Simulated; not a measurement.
# Mg vacancy in MgO: how the atoms around it move

A Mg vacancy in MgO, a crystal with space group Fm3̄m: charge state −2, in a supercell of 53 atoms. The atoms were relaxed with r²SCAN.

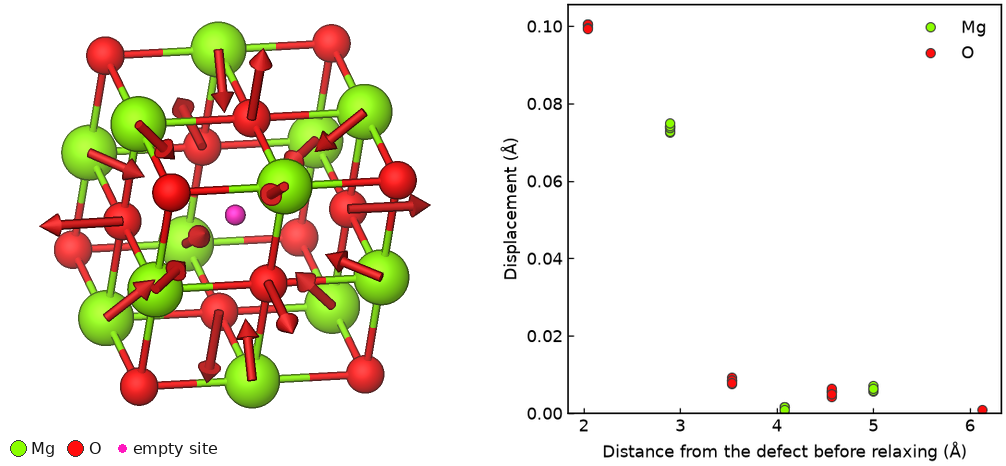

Left: the surroundings of the defect before relaxing, with arrows 15 times as long as the displacements. Right: how far each atom moves.

The nearest neighbours of the empty site are six O. Their distance from it grows from 2.04 to 2.14 Å on average. The largest displacement is 0.10 Å; beyond 4.3 Å, half the shortest distance between a defect and its periodic image, no atom moves by more than 0.01 Å.

The run (relaxation of atoms, r2SCAN, Mg26O27, 53 atoms, charge -2, k-mesh 1×1×1, cutoff 500 eV) took 54 s on 4 threads of Arm Neoverse V1, shared host.
